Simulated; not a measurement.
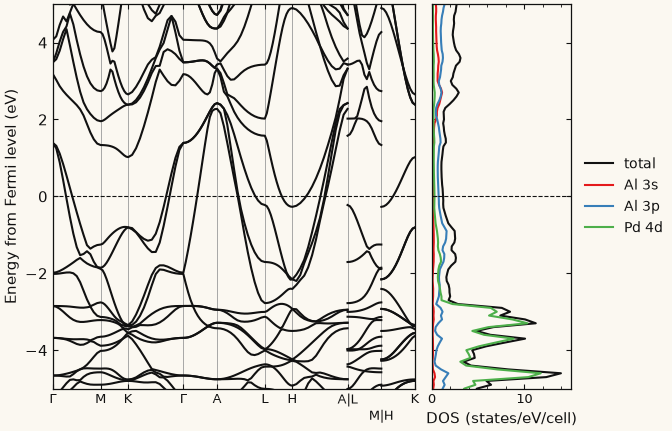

Band structure and density of states. Energies are counted from the Fermi level. The partial curves are projected on Löwdin-orthogonalised atomic shells.

System: Al3Pd2, space group P-3m1 (No. 164), 5 atoms in the cell.

```
Al Pd
1.0
     4.24811    0.00000    0.00000
    -2.12405    3.67897    0.00000
     0.00000    0.00000    5.20176
Al Pd
3 2
Cartesian
  0.0000 0.0000 0.0000
  0.0000 2.4526 3.3570
  2.1241 1.2263 1.8448
  0.0000 2.4526 0.8196
  2.1241 1.2263 4.3822
```

Computed with an electronic-structure code: DFT PBE, scalar-relativistic, plane waves, PAW, no spin polarisation, 12×12×8 k mesh, 420 eV cutoff, Gaussian smearing of 0.1 eV.

**Metal, semiconductor or insulator?**

A metal: 4 bands cross the Fermi level along this path.

**What is the density of states at the Fermi level?**

The density of states at the Fermi level is about 1.2 per eV and cell (mean within 0.25 eV), or 0.24 per atom.

Cost: the PBE single point behind this (5 atoms in its input) needed 1.7 min of wall time on one thread of Arm Neoverse V1, with a peak memory of 0.64 GiB. The host was shared, and the program was a development build.
